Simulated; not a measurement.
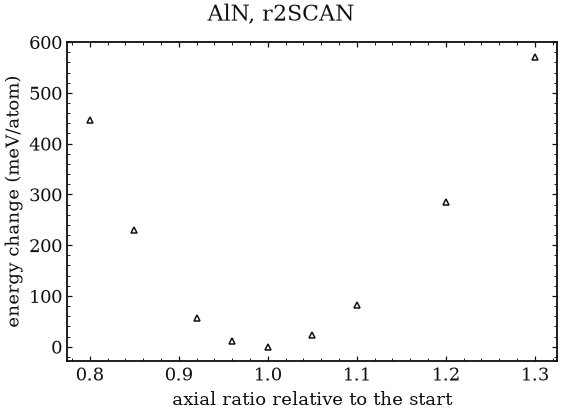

The picture above shows the energy change against relative axial ratio for AlN, space group P6_3mc (No. 186).

The given structure:
```xyz
4
Lattice="3.1110 0.0000 0.0000 -1.5555 2.6942 0.0000 0.0000 0.0000 4.9780" Properties=species:S:1:pos:R:3 pbc="T T T"
Al    0.0000    1.7961    0.0000
Al    1.5555    0.8981    2.4890
N     0.0000    1.7961    1.9165
N     1.5555    0.8981    4.4055
```

Method: deformation of a crystal at fixed volume, lengths along the axis scaled against those across it, fractional coordinates fixed, by plane-wave density functional theory with PAW datasets, free energies less that of the undisturbed cell; scalar-relativistic. Level: r2SCAN, no spin polarisation.

wave cutoff 500 eV; k mesh 12×12×6; occupations Gaussian; smearing width 0.05 eV; k shift (0, 0, 0) (mesh steps); start as given; path axial; axis direction (0, 0, 1) (Cartesian unit vector).

> Where is the energy change lowest, and are there other minima?

The lowest computed point is at relative axial ratio 1.00 (0 meV/atom), in a single well.

Limits of the calculation: reference crystal is not relaxed; the atomic fractions, and in a volume scan the shape, are frozen while scaling, which makes layered, chain and framework solids too stiff.

The computed values:

```tsv
axial ratio relative to the start	energy change (meV/atom)
0.80	447
0.85	229
0.92	56
0.96	12
1.00	0
1.05	24
1.10	83
1.20	286
1.30	571
```

Cost: 9 of the runs behind this (r2SCAN single point; inputs of 4 atoms) took 6.8 to 11 s of wall time each (median 7.4 s), on one thread of Intel Xeon Platinum 8259CL (Skylake/Cascade Lake). Launch command: `dft run input.yaml --threads 1 --pin off --max-ram 2560MiB --backend cpu --events-out ev --progress --plain --runs-dir out`. The hosts were shared, and the program was a development build.
